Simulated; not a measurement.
# Bilayer HfBrN: surface electronic structure, part 3 of 4

Wanted: the bands by layer, the work function or ionisation potential, and valence spectra of bilayer HfBrN. Spin–orbit coupling is left out of the bands unless a step names it.

DFT, PBEsol, plane-wave PAW, default files, scalar-relativistic.

So far, gap on the k-mesh (eV): step 3 (relaxing the atoms) 1.87.

## Step 4: Bands by layer (continued)

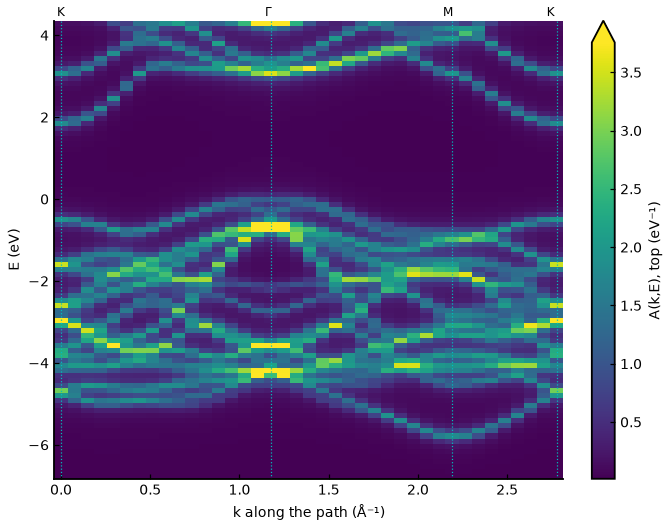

A(k,E), top over k along the path and E. Zero: valence-band maximum.

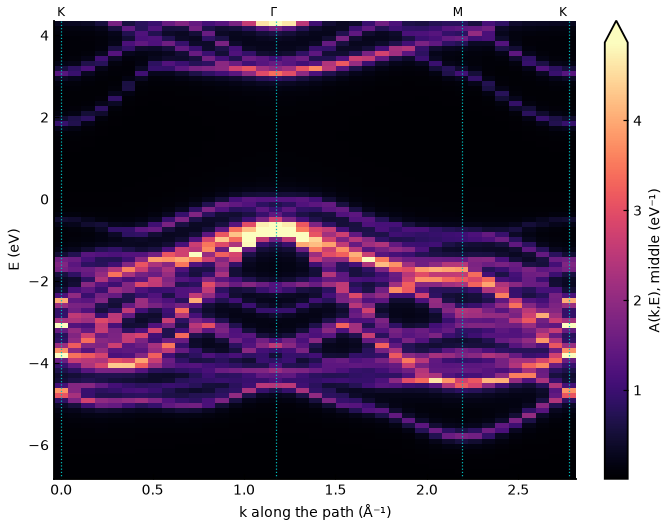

A(k,E), middle over k along the path and E. Zero: valence-band maximum.

Peaks of A(k,E) at the labelled points: for each region the eleven nearest the zero at most, each over 6 % of that point's highest, and the highest may be left out; weight and spread sum the levels within three half widths or 0.3 eV, so near peaks share levels. Peaks of the spectral function, the first 40 of 93 rows:

| point | weight on | E (eV) | A (1/eV) | weight near the peak | rms spread of levels (eV) |
| --- | --- | --- | --- | --- | --- |
| K | total | -4.73 | 14.3 | 4 | 0.031 |
| K | total | -4.11 | 9.083 | 2 | 0 |
| K | total | -3.77 | 12.62 | 4 | 0.073 |
| K | total | -3.03 | 13.81 | 4 | 0.037 |
| K | total | -2.51 | 12.69 | 4 | 0.05 |
| K | total | -1.61 | 11.44 | 4 | 0.069 |
| K | total | -0.51 | 8.028 | 2 | 0 |
| K | total | 1.87 | 7.981 | 2 | 0 |
| K | total | 3.09 | 8.053 | 2 | 0 |
| K | top | -4.73 | 3.456 | 0.937 | 0.027 |
| K | top | -4.11 | 2.244 | 0.497 | 0 |
| K | top | -3.77 | 2.96 | 0.995 | 0.075 |
| K | top | -2.99 | 4.375 | 1.1 | 0.023 |
| K | top | -2.57 | 3.545 | 0.961 | 0.035 |
| K | top | -1.61 | 3.447 | 1.01 | 0.051 |
| K | top | -0.51 | 2.005 | 0.5 | 0 |
| K | top | 1.87 | 1.984 | 0.497 | 0 |
| K | top | 3.09 | 2.024 | 0.503 | 0 |
| K | middle | -4.73 | 4.442 | 1.299 | 0.036 |
| K | middle | -3.79 | 6.161 | 1.88 | 0.068 |
| K | middle | -3.07 | 5.34 | 1.309 | 0.005 |
| K | middle | -2.49 | 4.129 | 1.1 | 0.036 |
| K | middle | -1.71 | 1.788 | 0.847 | 0.088 |
| K | middle | -1.53 | 2.069 | 0.847 | 0.088 |
| K | middle | -0.51 | 0.47 | 0.109 | 0 |
| K | middle | 1.87 | 1.04 | 0.258 | 0 |
| K | middle | 3.09 | 1.408 | 0.348 | 0 |
| Γ | total | -4.53 | 5.431 | 2 | 0.145 |
| Γ | total | -4.23 | 20.15 | 6 | 0.08 |
| Γ | total | -3.59 | 18.77 | 5 | 0.027 |
| Γ | total | -2.73 | 4.365 | 1 | 0 |
| Γ | total | -2.15 | 4.233 | 1 | 0 |
| Γ | total | -0.65 | 20.81 | 8 | 0.082 |
| Γ | total | -0.33 | 5.831 | 3 | 0.134 |
| Γ | total | -0.01 | 4.699 | 1 | 0 |
| Γ | total | 3.09 | 16.55 | 6 | 0.126 |
| Γ | total | 3.35 | 9.38 | 6 | 0.126 |
| Γ | total | 4.29 | 19.53 | 6 | 0.053 |
| Γ | top | -4.23 | 5.21 | 1.643 | 0.088 |
| Γ | top | -4.03 | 2.245 | 1.643 | 0.088 |

The DOS has structure finer than the step of the table below, so its rows give means over 1 eV, whole bins alone (the curve runs from -17.1 to 4.11 eV). Peaks (eV: height): total -11.1: 196; Hf 4f -11.1: 196; Br 4p -4.1: 6.82, -3.2: 5.48, -2.0: 8.53; N 2p -5.1: 2.44, -4.1: 6.16, -3.3: 4.76, -0.8: 5.66; Hf 5d -12.8: 2.47, -4.1: 3.93, 3.2: 7.67, 3.8: 5.55.

* holds the states left over by the projection beside any projected weight of its own. The DOS by E, zero at the valence-band maximum; means over each step; 7 of 9 lines; values in states/eV/cell:

| E (eV) | total | Hf 4f | Br 4p | N 2p | Hf 5d | N 2s | Hf 6s |
| --- | --- | --- | --- | --- | --- | --- | --- |
| -16 | 0.00189 | 0 | 0 | 0 | 0 | 2.0e-4 | 5.9e-4 |
| -15 | 2.94 | 0.00441 | 0.0265 | 0.0120 | 0.0906 | 0.148 | 0.472 |
| -14 | 6.13 | 0.0440 | 0.0283 | 0.0237 | 0.470 | 0.576 | 0.274 |
| -13 | 6.92 | 0.456 | 0.0116 | 0.0261 | 1.32 | 4.39 | 0.302 |
| -12 | 0.00696 | 5.9e-4 | 1.3e-5 | 7.6e-6 | 0.00147 | 0.00462 | 1.6e-5 |
| -11 | 56.0 | 55.3 | 0.0159 | 0.121 | 0.138 | 0.294 | 0.0405 |
| -10 | 0.00172 | 0.00155 | 0 | 0 | 5.3e-5 | 9.7e-5 | 8.5e-6 |
| -9 | 0 | 0 | 0 | 0 | 0 | 0 | 0 |
| -8 | 0 | 0 | 0 | 0 | 0 | 0 | 0 |
| -7 | 0 | 0 | 0 | 0 | 0 | 0 | 0 |
| -6 | 0.697 | 0.00216 | 0.143 | 0.267 | 0.194 | 8.0e-4 | 0.0785 |
| -5 | 4.37 | 0.0126 | 1.13 | 1.65 | 1.09 | 0.0282 | 0.330 |
| -4 | 12.6 | 0.0226 | 4.68 | 4.27 | 2.85 | 0.108 | 0.298 |
| -3 | 9.00 | 0.0209 | 4.05 | 2.63 | 1.87 | 0.0628 | 0.162 |
| -2 | 11.3 | 0.0320 | 6.62 | 3.01 | 1.35 | 0.0386 | 0.0948 |
| -1 | 8.99 | 0.0275 | 4.00 | 3.85 | 0.918 | 0.0113 | 0.0425 |
| 0 | 1.03 | 0.00317 | 0.362 | 0.569 | 0.0729 | 4.5e-4 | 0.00703 |
| 1 | 0 | 0 | 0 | 0 | 0 | 0 | 0 |
| 2 | 0.780 | 5.5e-4 | 0.0366 | 0.101 | 0.611 | 0.00130 | 0.0130 |
| 3 | 4.23 | 0.00236 | 0.140 | 0.384 | 3.37 | 0.0370 | 0.121 |

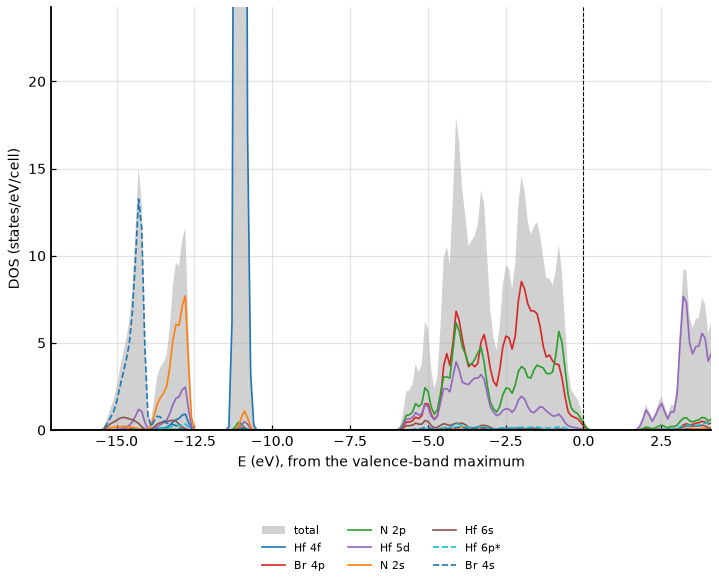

DOS, plotted against E. The peaks of deep states run off the scale.

This run's widths, added to any smearing of the DOS itself: Gaussian 0.35 eV, Lorentzian 0.1 eV plus 0.05 an eV of depth. Table of intensity by binding energy, zero at the valence-band maximum; values in % of the maximum within 13 eV:

| binding energy (eV) | 21.2 eV | 40.8 eV | 100 eV | 1486.7 eV | 5950 eV |
| --- | --- | --- | --- | --- | --- |
| 0 | 8.69 | 9.75 | 0.982 | 0.316 | 1.04 |
| 2 | 96.7 | 96.7 | 8.01 | 2.95 | 12.4 |
| 4 | 86.9 | 94.2 | 7.83 | 2.74 | 12.1 |
| 6 | 5.76 | 6.74 | 1.07 | 0.691 | 1.45 |
| 8 | 0.708 | 1.40 | 1.54 | 1.45 | 1.64 |
| 10 | - | 4.57 | 12.2 | 12.0 | 12.3 |
| 12 | - | 8.13 | 14.7 | 14.0 | 15.1 |
| 14 | - | 15.2 | 7.82 | 3.38 | 16.8 |
| 16 | - | 1.86 | 1.26 | 0.758 | 2.51 |

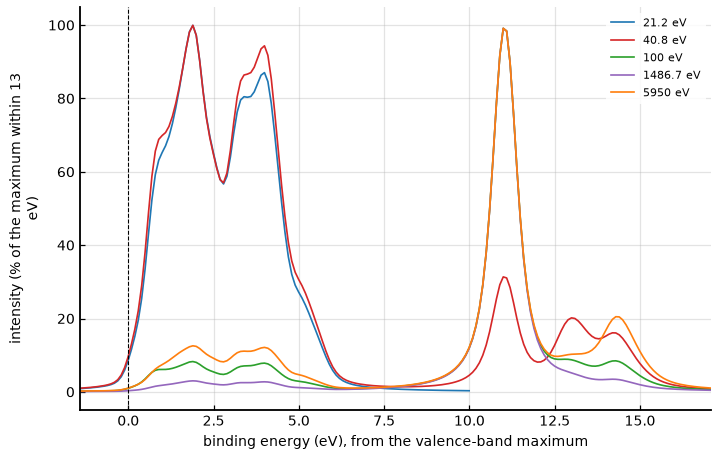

Intensity against binding energy.

Maxima picked by a test of local sharpness, so broad peaks and shoulders can be missing; peaks within 0.45 eV of a curve's cut are left out. Valence peaks, by row:

| photon energy (eV) | binding energy (eV) | height (% of the maximum within 13 eV) | main shell | its share (%) |
| --- | --- | --- | --- | --- |
| 21.2 | 3.967 | 87.21 | Br 4p | 51.54 |
| 21.2 | 1.867 | 100 | Br 4p | 72.29 |
| 40.8 | 14.22 | 16.15 | Br 4s | 60.4 |
| 40.8 | 13.02 | 20.22 | N 2s | 46.89 |
| 40.8 | 11.02 | 31.6 | Hf 4f | 87.87 |
| 40.8 | 3.967 | 94.51 | Br 4p | 39.92 |
| 40.8 | 1.867 | 100 | Br 4p | 61.68 |
| 100 | 14.27 | 8.491 | Br 4s | 74.47 |
| 100 | 11.02 | 100 | Hf 4f | 99.25 |
| 100 | 3.967 | 7.854 | N 2p | 44.13 |
| 100 | 1.867 | 8.28 | Br 4p | 58.73 |
| 1487 | 11.02 | 100 | Hf 4f | 99.82 |
| 5950 | 14.32 | 20.58 | Br 4s | 86.99 |
| 5950 | 11.02 | 100 | Hf 4f | 98.97 |
| 5950 | 3.967 | 12.13 | Br 4p | 51.65 |
| 5950 | 1.917 | 12.58 | Br 4p | 75.25 |

The planar mean, electrostatic potential oscillates, so the rows of the table below give means over windows of 2.34 Å about each position, cut where the curve ends. Its maxima inside the range that stand out by 2 % of the span (Å: eV): 8.6: -1.15, 11.1: 0.797, 13.5: -1.21, 15.8: 5.27, 18.1: -1.21, 20.5: 0.797, 23.0: -1.15. Its minima: 7.9: -9.83, 10.1: -14.7, 12.0: -14.6, 14.3: -9.89, 17.3: -9.89, 19.6: -14.6, 21.5: -14.7, 23.7: -9.83.

From the valence-band maximum. Planar mean, electrostatic potential against z; means over each step:

| z (Å) | planar mean, electrostatic potential (eV) |
| --- | --- |
| 1.17 | 6.06 |
| 3.51 | 6.06 |
| 5.85 | 5.52 |
| 8.19 | -5.13 |
| 10.53 | -7.23 |
| 12.87 | -7.86 |
| 15.21 | -0.298 |
| 17.55 | -4.64 |
| 19.89 | -7.16 |
| 22.23 | -7.83 |
| 24.57 | -0.723 |
| 26.91 | 6.04 |
| 29.25 | 6.06 |

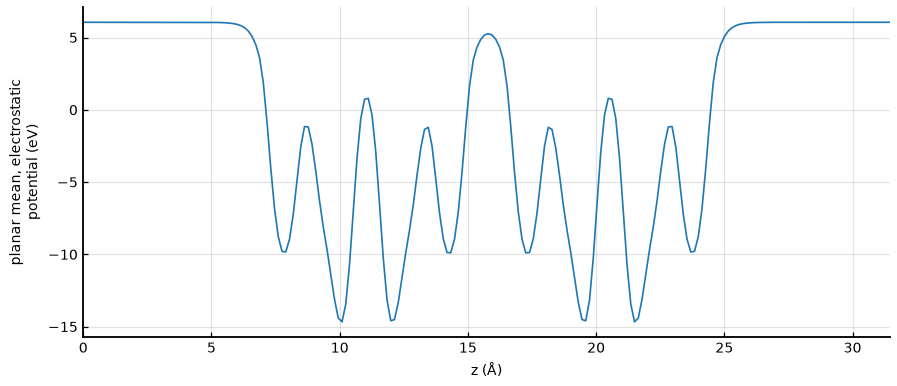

Planar mean, electrostatic potential, plotted against z.

Shapes are the site's partial DOS without matrix elements, which overweights lines from ligand s bands. The intensity by emission energy less the core level's binding energy, zero at the valence-band maximum; read off at these points; 7 of 10 lines; values in % of the unpolarised maximum:

| emission energy less the core level's binding energy (eV) | Br K-beta valence | Br K-beta valence, E along x | Br K-beta valence, E along y | Br K-beta valence, E along z | Br L3-N1 | Hf L-beta5 | N K |
| --- | --- | --- | --- | --- | --- | --- | --- |
| -17.0 | 1.47 | 1.46 | 1.46 | 1.49 | 13.8 | 13.3 | 0.128 |
| -16.0 | 1.77 | 1.76 | 1.76 | 1.80 | 32.5 | 17.9 | 0.191 |
| -15.0 | 2.16 | 2.14 | 2.14 | 2.21 | 80.1 | 23.6 | 0.437 |
| -14.0 | 2.54 | 2.50 | 2.50 | 2.62 | 91.6 | 29.0 | 0.700 |
| -13.0 | 2.93 | 2.88 | 2.88 | 3.03 | 41.3 | 31.6 | 0.760 |
| -12.0 | 3.48 | 3.42 | 3.42 | 3.59 | 17.0 | 30.5 | 0.822 |
| -11.0 | 4.31 | 4.23 | 4.23 | 4.45 | 8.87 | 28.2 | 2.26 |
| -10.0 | 5.52 | 5.42 | 5.42 | 5.71 | 5.33 | 27.3 | 0.842 |
| -9.0 | 7.45 | 7.31 | 7.31 | 7.73 | 3.55 | 29.4 | 0.718 |
| -8.0 | 10.8 | 10.5 | 10.5 | 11.3 | 2.64 | 35.3 | 1.05 |
| -7.0 | 17.0 | 16.6 | 16.6 | 18.0 | 2.23 | 46.5 | 2.14 |
| -6.0 | 29.6 | 28.6 | 28.6 | 31.7 | 2.58 | 63.6 | 11.6 |
| -5.0 | 51.9 | 49.9 | 49.9 | 55.9 | 3.91 | 83.5 | 44.6 |
| -4.0 | 77.9 | 76.1 | 76.1 | 81.6 | 4.62 | 97.7 | 97.4 |
| -3.0 | 94.6 | 93.4 | 93.4 | 97.1 | 3.95 | 98.6 | 69.7 |
| -2.5 | 99.1 | 98.6 | 98.6 | 100 | 3.24 | 94.0 | 62.3 |
| -2.2 | 100.0 | 100 | 100 | 99.3 | 2.82 | 90.1 | 70.4 |
| -2.0 | 99.4 | 101 | 101 | 97.0 | 2.55 | 87.2 | 76.5 |
| -1.0 | 79.3 | 84.0 | 84.0 | 69.9 | 1.45 | 69.4 | 91.2 |
| 0.0 | 46.5 | 49.7 | 49.7 | 40.1 | 0.896 | 50.8 | 23.0 |
| 1.0 | 24.8 | 26.1 | 26.1 | 22.0 | 0.612 | 35.7 | 1.93 |

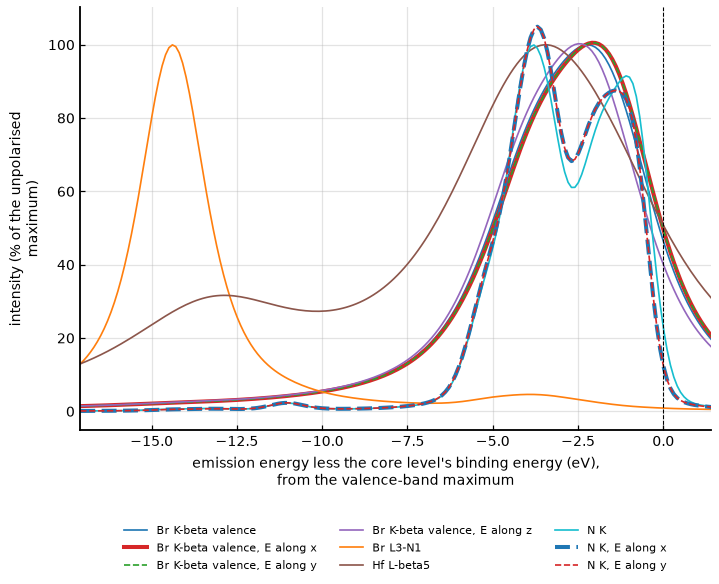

Intensity against emission energy less the core level's binding energy.

Broadened DOS, unweighted empty DOS against E, zero at the valence-band maximum; read off at these points:

| E (eV) | broadened DOS, unweighted empty DOS (states/eV/cell) |
| --- | --- |
| 1.0 | 1.5e-4 |
| 1.5 | 0.0733 |
| 2.0 | 0.843 |
| 2.5 | 1.40 |
| 3.0 | 4.04 |

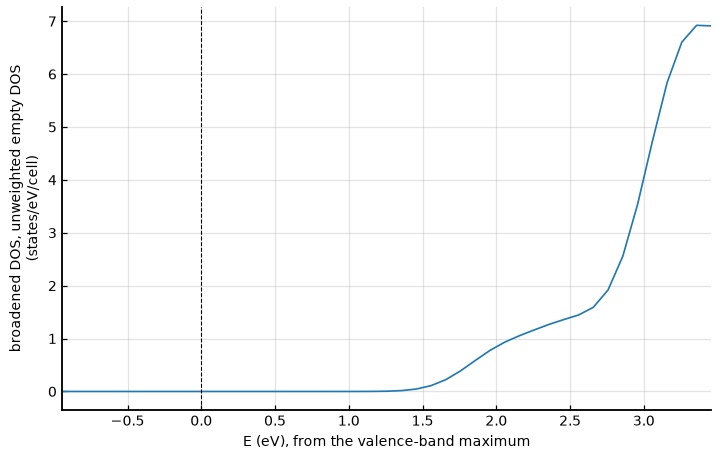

Broadened DOS, unweighted empty DOS, plotted against E.

The spectra weight each projected shell by its atomic cross section (Dirac–Hartree–Slater) and angular factor, for unpolarised light with the analyser at 60° from the beam. Broadening, on top of any smearing of the DOS itself: a Gaussian of 0.35 eV and a Lorentzian of 0.1 eV plus 0.05 times the binding energy (full widths), Fermi edge at 77 K. Each atom is damped by exp[−depth/(λ cos θ)], θ = 75° from the normal, λ from the universal curve. Curves are cut 10 eV under the photon energy, above any shell that the free atom's threshold puts out of reach, or at the lower edge of the window: 10 eV at 21.2 eV, 17.1 eV at 40.8 eV, 17.1 eV at 100 eV, 17.1 eV at 1486.7 eV and 17.1 eV at 5950 eV. A star in tables and legends marks shells that hold the states left over by the projection (0.3 % of the filled ones), a stand-in for orbitals that the files don't project on. Dipole terms alone, which is rough above 3 keV; no background, satellites or final-state effects.

How the area divides among the shells (%):

| shell | 21.2 eV | 40.8 eV | 100 eV | 1486.7 eV | 5950 eV |
| --- | --- | --- | --- | --- | --- |
| Br 4s | 0.0 | 4.0 | 6.8 | 2.5 | 15.9 |
| Br 4p | 58.0 | 37.4 | 7.8 | 4.8 | 13.8 |
| Hf 5d | 18.0 | 18.7 | 1.7 | 2.3 | 8.3 |
| Hf 4f | 0.0 | 7.6 | 72.0 | 89.5 | 59.1 |
| N 2s | 0.0 | 3.9 | 3.8 | 0.7 | 1.6 |
| N 2p | 23.8 | 28.3 | 7.8 | 0.1 | 0.0 |

Regions along c: top from 20.5 to 27.8 Å, middle from 12.5 to 19.0 Å.

States with weight above 0.08 nearest the zero at K of the zone, within the window kept, -5.8 to 4.4 eV (levels that the program groups as degenerate share a row):

| E (eV) | weight, total | weight, top | weight, middle |
| --- | --- | --- | --- |
| -3.06 | 2.00 | 0.12 | 1.30 |
| -2.98 | 2.00 | 0.98 | 0.01 |
| -2.59 | 1.00 | 0.44 | 0.09 |
| -2.54 | 1.00 | 0.45 | 0.09 |
| -2.48 | 2.00 | 0.08 | 0.92 |
| -1.71 | 1.00 | 0.15 | 0.32 |
| -1.60 | 2.00 | 0.74 | 0.15 |
| -1.52 | 1.00 | 0.12 | 0.38 |
| -0.52 | 2.00 | 0.50 | 0.11 |
| 1.86 | 2.00 | 0.50 | 0.26 |

States with weight above 0.08 nearest the zero at Γ of the zone, within the window kept, -5.8 to 4.4 eV (levels that the program groups as degenerate share a row):

| E (eV) | weight, total | weight, top | weight, middle |
| --- | --- | --- | --- |
| -2.73 | 1.00 | 0.29 | 0.23 |
| -2.16 | 1.00 | 0.22 | 0.46 |
| -0.81 | 2.00 | 0.10 | 1.65 |
| -0.70 | 2.00 | 0.56 | 0.79 |
| -0.64 | 2.00 | 0.90 | 0.18 |
| -0.60 | 2.00 | 0.44 | 1.03 |
| -0.31 | 1.00 | 0.27 | 0.17 |
| 0.00 | 1.00 | 0.22 | 0.26 |
| 3.10 | 2.00 | 0.49 | 0.48 |
| 3.10 | 2.00 | 0.50 | 0.47 |

States with weight above 0.08 nearest the zero at M of the zone, within the window kept, -5.8 to 4.4 eV (levels that the program groups as degenerate share a row):

| E (eV) | weight, total | weight, top | weight, middle |
| --- | --- | --- | --- |
| -2.02 | 1.00 | 0.03 | 0.90 |
| -1.83 | 1.00 | 0.39 | 0.22 |
| -1.80 | 1.00 | 0.47 | 0.04 |
| -1.73 | 1.00 | 0.11 | 0.71 |
| -1.57 | 1.00 | 0.21 | 0.25 |
| -1.53 | 1.00 | 0.30 | 0.20 |
| -1.03 | 1.00 | 0.25 | 0.05 |
| -1.03 | 1.00 | 0.25 | 0.05 |
| -0.94 | 1.00 | 0.29 | 0.14 |
| -0.81 | 1.00 | 0.21 | 0.21 |

The largest force component on a free atom is 0.087 eV/Å. The relaxation held a dispersion term that this run leaves out, so the two needn't agree; the term doesn't enter the levels.

Run time: 38 s on 4 threads of Arm Neoverse V1, shared host (SCF, states at listed k-points and DOS, PBEsol, HfBrN, 12 atoms, k-mesh 12×12×1, cutoff 420 eV).

(Part 3 of 4 ends here.)

[Hosts, paths, dates, database ids (printed as entryN), source tags and the programs' standing remarks are cut or masked in the printed files.]

[Maps of the electrostatic potential energy from the program leave out the sawtooth potential of an applied field or a dipole correction, so their vacuum need not be flat; work functions include it.]
